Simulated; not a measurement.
## Field-gradient calculation of CH2I2

The run: field-gradient calculation of CH2I2 (Fmm2, 5 atoms in the cell). Method and program: DFT, PBEsol, plane-wave PAW, default files, scalar-relativistic, no spin polarisation.

It belongs to a series of runs on one base structure; here: functional PBEsol at the relaxed positions. Figures and captions count atoms from 1; the log counts them from 0 in places.

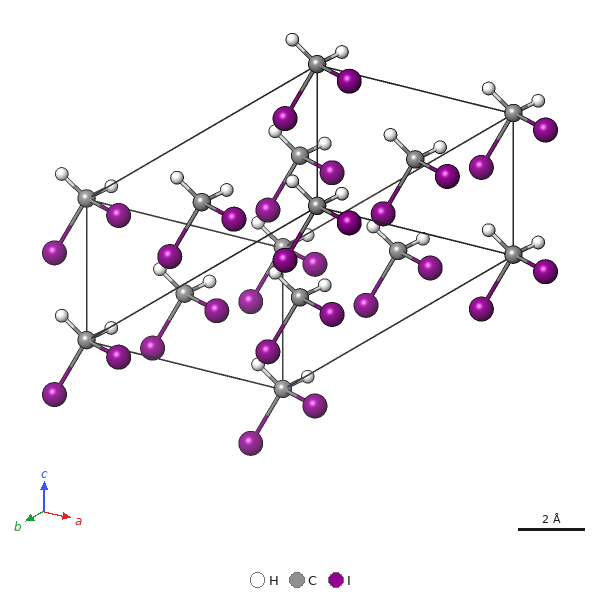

Fig. 1: The structure (ball-and-stick view of the cell 4 times as large as that of the calculation, set on its symmetry axes, seen at an oblique angle).

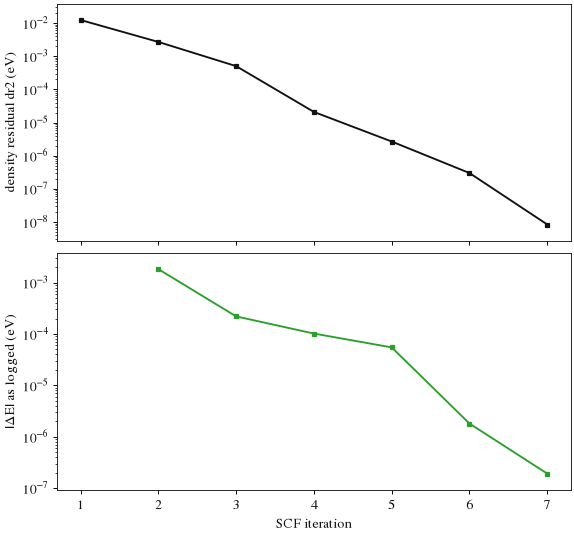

Fig. 2: Convergence of the self-consistent field: density residual dr2 and size of the energy change against the SCF iteration. The residual falls at every step.

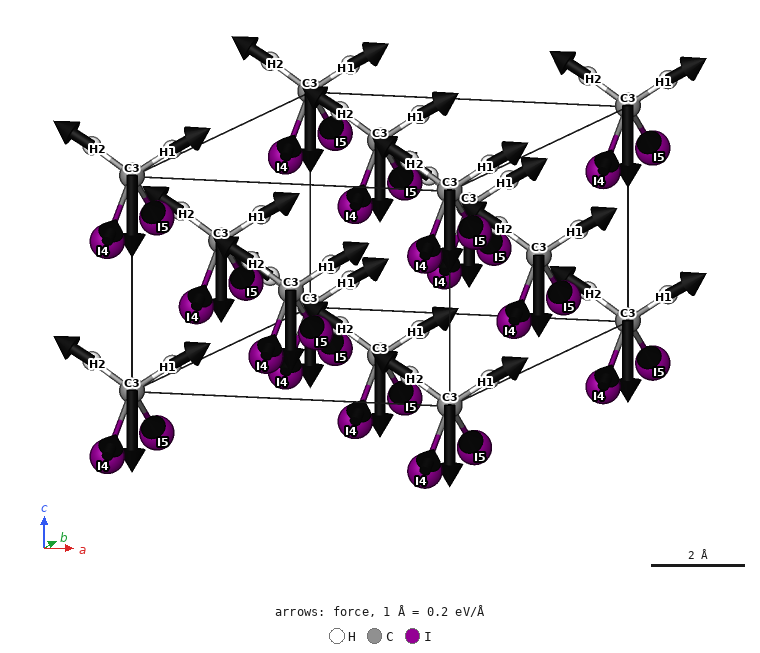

Fig. 3: Forces on the atoms as black arrows (ball-and-stick view of the cell 4 times as large as that of the calculation, set on its symmetry axes, seen slightly off an axis; atoms are numbered from 1 in the order of the input). The largest act on C3 (0.36 eV/Å); H1, H2 (0.20 eV/Å); I4, I5 (0.15 eV/Å). The geometry is not a stationary point of this energy.

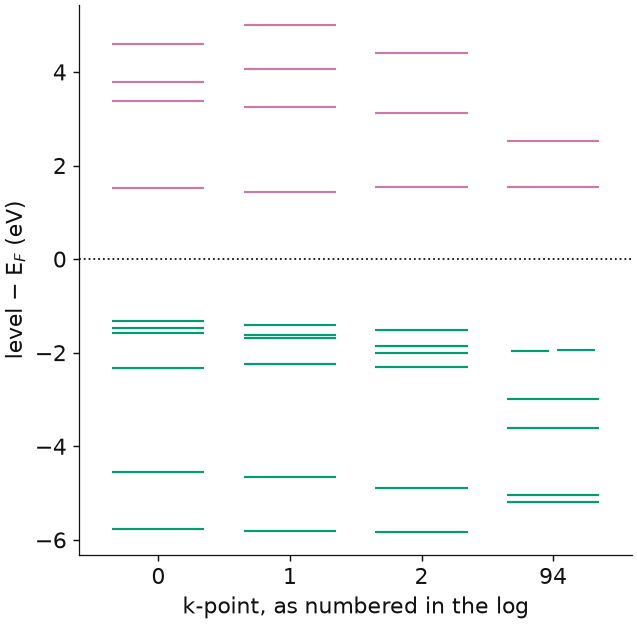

Fig. 4: Kohn–Sham levels near the Fermi level (dotted) at the few k-points that the log prints; levels within 0.02 eV of each other stand side by side. Among these points the highest filled and lowest empty levels are 2.76 eV apart; the gap on the full mesh, 2.59 eV, has an edge at a point that isn't printed.

The input and output of the run follow.

## The input
```yaml
crystal:
  lattice:
    - [0.0, 6.456, 2.3465]
    - [3.59095, 0.0, 2.3465]
    - [3.59095, 6.456, 0.0]
  atoms:
    - { symbol: H, position: [0.7383592508, 0.9910423787, 0.2616407492] }
    - { symbol: H, position: [0.9910423787, 0.7383592508, 0.0089576213] }
    - { symbol: C, position: [0.9939745532, 0.9939745532, 0.0060254468] }
    - { symbol: I, position: [0.3854850397, 0.1071587776, 0.8928412224] }
    - { symbol: I, position: [0.1071587776, 0.3854850397, 0.6145149603] }
kpoints:
  mp_grid: { grid: [8, 8, 8] }
scf:
  occupations: { method: fermi_dirac, width: 0.05 }
hamiltonian:
  xc: pbesol
  pseudopotentials: { kind: paw }
output:
  forces: true
  stress: true
  populations: true
  efg:
    quadrupole_moments_barn: { H: 0.00285783, I: -0.68822 }
    contact_densities: true
```

Command:
```bash
dft run input.yaml --threads 1 --pin off --max-ram 3072MiB --backend cpu --events-out ev --progress --plain --runs-dir out
```

## Output
```
I: output.efg is read without spin–orbit coupling, which moves field gradients at and beside such atoms by some per cent and up to a factor of two; PAW files take it under magnetization.noncollinear and magnetization.spin_orbit
Engine: dft, aarch64-unknown-linux-gnu
Pseudopotentials: kind: paw
Pseudopotential: H, paw, valence charge 1, recommended cutoff 420 eV (normal), H.paw
Pseudopotential: C, paw, valence charge 4, recommended cutoff 420 eV (normal), C.paw
Pseudopotential: I, paw, valence charge 17, recommended cutoff 420 eV (normal), I.paw
Functional definition: PBEsol
  exchange = pbesol_x
  correlation = pbesol_c
Crystal: 5 atoms, lattice volume = 108.799 Å³
Basis set: ecut = 420 eV, 2127 PW (Γ), exchange–correlation on 96×60×100 points (8 copies of the dense FFT grid, shifted against one another)
Bands: 25, of which v1, the nominal top of the filled ones, is band 20 counted from 1 (19 counted from 0)
Symmetry: 4 space group operations
Space group: Fmm2 (ITA 42), of the structure as read, at distance tolerance 4.8e-5 Å
k-points: 95 of 512 (time reversal used)
Non-local potential: H, projectors of the file, l = 0: 2, l = 1: 1
Non-local potential: C, projectors of the file, l = 0: 2, l = 1: 2, l = 2: 1
Non-local potential: I, projectors of the file, l = 0: 2, l = 1: 2, l = 2: 2, l = 3: 2
PAW form: soft (Blöchl's): semilocal exchange-correlation on the pseudo side does not see the compensation charge
PAW frozen core: C, regenerated for the run's functional, and the local potential with it (the file was generated under x = pbe(κ = 0.804, μ = 0.2195149727645171), c = pbe(β = 0.06672455060314922))
PAW frozen core: I, regenerated for the run's functional, and the local potential with it (the file was generated under x = pbe(κ = 0.804, μ = 0.2195149727645171), c = pbe(β = 0.06672455060314922))
PAW one-centre angular grid: H, 110 points (default); XC on 64 Gauss nodes
PAW one-centre angular grid: C, 110 points (default); XC on 64 Gauss nodes
PAW one-centre angular grid: I, 590 points (default); XC on 64 Gauss nodes
Initial density: superposition of atomic densities (neutral atoms: chi_scale 0, normalization atom), corrected by the library's trained network
Initial wavefunctions: pseudopotential atomic-orbital guess
Functional: x = pbesol(κ = 0.804, μ = 0.12345679012345678), c = pbesol(β = 0.046)
SCF iter   1: F=—  HF=-15142.074329 eV  |F-HF|=—  |Δ(HF+E_count)|=         —  Δρ=3.49e-3  dr2=1.24e-2  ethr=1.77e-3  ⟨swp⟩=7.4  Hψ=12541  notcnv=0
preconditioner: auto → Resta (q_TF=auto, 2.309 Å⁻¹)  ε∞=3.1  [insulator: Δε(μ)=2.602 eV  Ē_g=10.866 eV  σ=0.050 eV  W_gap=1.00  n_scr=26 (ndim 8)  ℏωp=15.9 eV  f_vac=0.050  D(μ)=0.00/eV (n_scr^D=0)  ε∞_Penn≈3.1]
SCF iter   2: F=—  HF=-15142.072498 eV  |F-HF|=—  |Δ(HF+E_count)|=   1.83e-3  Δρ=1.73e-3  dr2=2.70e-3  ethr=3.09e-5  ⟨swp⟩=2.5  Hψ=4298  notcnv=0  defer=32
SCF iter   3: F=—  HF=-15142.072278 eV  |F-HF|=—  |Δ(HF+E_count)|=   2.20e-4  Δρ=7.71e-4  dr2=5.03e-4  ethr=6.75e-6  ⟨swp⟩=3.0  Hψ=4334  notcnv=0  defer=32
SCF iter   4: F=—  HF=-15142.072380 eV  |F-HF|=—  |Δ(HF+E_count)|=   1.02e-4  Δρ=1.32e-4  dr2=2.09e-5  ethr=1.26e-6  ⟨swp⟩=2.0  Hψ=3150  notcnv=0  defer=32
SCF iter   5: F=—  HF=-15142.072435 eV  |F-HF|=—  |Δ(HF+E_count)|=   5.49e-5  Δρ=4.29e-5  dr2=2.68e-6  ethr=5.23e-8  ⟨swp⟩=2.2  Hψ=3981  notcnv=0  defer=32
SCF iter   6: F=—  HF=-15142.072436 eV  |F-HF|=—  |Δ(HF+E_count)|=   1.81e-6  Δρ=1.32e-5  dr2=3.00e-7  ethr=6.69e-9  ⟨swp⟩=2.0  Hψ=3967  notcnv=0  defer=32
SCF iter   7: F=-15142.072437 eV  HF=-15142.072437 eV  |F-HF|=1.36e-8  |Δ(HF+E_count)|=   1.92e-7  Δρ=2.78e-6  dr2=8.41e-9  ethr=2.50e-10  ⟨swp⟩=11.0  Hψ=10716  notcnv=0
SCF 1 converged in 7 iterations: F = -15142.072437 eV  dr2 = 8.41e-9
  greatest PAW one-centre occupation: 0.999 electrons in one spin orbital (limit 2), on the I atom at site 4 (counted from 0), in its partial waves of l = 2
SCF converged after 7 iterations
Free energy (F): -15142.072437 eV
Harris-Foulkes:  -15142.072437 eV  (|F-HF|=1.36e-8)
Internal energy: -15142.072437 eV  (E = F + TS)
E sigma→0 (E₀):  -15142.072437 eV
Fermi energy:    4.951713 eV
--- Per-component energies (eV) ---
  E_band       = -841.457984
  E_kinetic    = 492.607062
  E_local      = -4433.857625  (includes V_loc(G=0)·N_el)
  E_nonlocal   = -147.953695
  E_hartree    = 2212.128888
  E_xc         = -317.701205
  E_vxc        = -336.424215  (∫ρ·V_xc dr)
  E_paw        = -9568.329359  (= ΣΔE_a)
  E_vpaw       = -840.085015  (= ΣTr[D̂ρ^β])
  E_aug_tail   = -0.002536  (compensation charges beyond the density's cutoff)
  E_ewald      = -3379.809351
  E_core_change = 0.845385  (= ΣΔE_core)
  E_smearing   = -0.000000  (= −TS)
  E_closure    = 0.000000  (closes the sum)
  Σ components = -15142.072437   (vs F -15142.072437, Δ=0.00e0)
--- Forces (eV/Å), atoms counted from 1 ---
  atom   1  H      0.17505039     0.00000000    -0.10113663
  atom   2  H     -0.17505039     0.00000000    -0.10113663
  atom   3  C      0.00000000     0.00000000     0.36027799
  atom   4  I      0.00000000    -0.12903905    -0.07900869
  atom   5  I      0.00000000     0.12903905    -0.07900869
  max |Σ_I F_I| component: 1.27e-5 eV/Å
--- Stress (GPa, compression-positive) ---
        0.587771       0.000000       0.000000
        0.000000      -1.345240       0.000000
        0.000000       0.000000      -0.187751
  P = ⅓ Tr σ = -0.3151 GPa (-3.151 kbar)
--- PAW observables at the nuclei: V_zz in 10²¹ V/m², potentials from the cell's mean, atoms counted from 1 ---
  atom   1  H  V_zz =    +2.795996   η = 0.0185   by run symmetry: allowed   C_q = +0.1932 MHz
            electrostatic potential = -39.362216 V   contact ρ = 3.123085 e/Å³
  atom   2  H  V_zz =    +2.795996   η = 0.0185   by run symmetry: allowed   C_q = +0.1932 MHz
            electrostatic potential = -39.362216 V   contact ρ = 3.123085 e/Å³
  atom   3  C  V_zz =    -3.370807   η = 0.9236   by run symmetry: allowed
            electrostatic potential = -410.567087 V   contact ρ = 860.617587 e/Å³
  atom   4  I  V_zz =  +111.989569   η = 0.1355   by run symmetry: allowed   C_q = -1863.6280 MHz
            electrostatic potential = -8884.840692 V   contact ρ = 1601697.889029 e/Å³
  atom   5  I  V_zz =  +111.989569   η = 0.1355   by run symmetry: allowed   C_q = -1863.6280 MHz
            electrostatic potential = -8884.840692 V   contact ρ = 1601697.889029 e/Å³
--- Band table (eV; the first three rows and the last of 95) ---
  k-point 0: bands = ["-40.6483", "-40.6471", "-40.5659", "-40.5645", "-40.5387", "-40.5378", "-40.2771", "-40.2770", "-40.2769", "-40.2763", "-10.3456", "-8.0656", "-6.3202", "-1.4651", "-0.8146", "0.4144", "2.6182", "3.3790", "3.4744", "3.6356", "6.4701", "8.3265", "8.7367", "9.5487", "10.9038"]
  k-point 1: bands = ["-40.6485", "-40.6469", "-40.5660", "-40.5644", "-40.5387", "-40.5378", "-40.2771", "-40.2769", "-40.2769", "-40.2763", "-10.2997", "-8.0728", "-6.3091", "-1.5353", "-0.8619", "0.3052", "2.7125", "3.2758", "3.3248", "3.5488", "6.3907", "8.2076", "9.0255", "9.9692", "10.7097"]
  k-point 2: bands = ["-40.6488", "-40.6466", "-40.5662", "-40.5642", "-40.5386", "-40.5378", "-40.2771", "-40.2769", "-40.2768", "-40.2763", "-10.1831", "-8.0876", "-6.3023", "-1.7113", "-0.8861", "0.0678", "2.6572", "2.9394", "3.0920", "3.4514", "6.4999", "8.0746", "9.3592", "10.4299", "10.5706"]
  k-point 94: bands = ["-40.6499", "-40.6453", "-40.5670", "-40.5634", "-40.5384", "-40.5380", "-40.2768", "-40.2767", "-40.2765", "-40.2764", "-9.9125", "-8.2222", "-5.9427", "-2.4540", "-0.2342", "-0.0861", "1.3426", "1.9698", "3.0024", "3.0133", "6.4924", "7.4847", "10.4031", "11.0418", "11.6917"]
--- Löwdin populations: 5 sites ---
  site symbol       q [e]
     0      H      0.7836
     1      H      0.7836
     2      C      4.5244
     3      I     16.8782
     4      I     16.8782
  spilling = 0.003801 (of n_electrons = 40.000000)
```

## File populations.tsv
```
# site	symbol	l	j	q
# orbitals = lowdin
# n_electrons = 40.000000
# spilling = 0.003801
0	H	0_1S	-	0.783605
1	H	0_1S	-	0.783605
2	C	0_2S	-	1.184450
2	C	1_2P	-	3.339924
3	I	0_5S	-	1.925964
3	I	1_5P	-	4.953512
3	I	2_4D	-	9.998715
4	I	0_5S	-	1.925964
4	I	1_5P	-	4.953512
4	I	2_4D	-	9.998715
```

## Results in brief

- outcome: converged
- space group (tolerance 0.01 Å): Fmm2 (42)
- electrons treated: 40
- free energy: −15142.0724 eV
- Fermi energy: 4.952 eV
- gap on the k-point mesh: 2.59 eV
- pressure: −0.32 GPa
- field gradient V_zz (10²¹ V/m²): H 2.80, H 2.80, C −3.37, I 111.99, I 111.99
- largest force (length of the vector): 0.360 eV/Å
- hardware: 1 thread of Arm Neoverse V2, 112 GiB of memory available, shared host
- wall time: 29 s
- peak memory: 0.49 GiB

## Remarks

The source structure is a doubtful database entry. Warnings of the run: the field gradients leave out spin–orbit coupling.
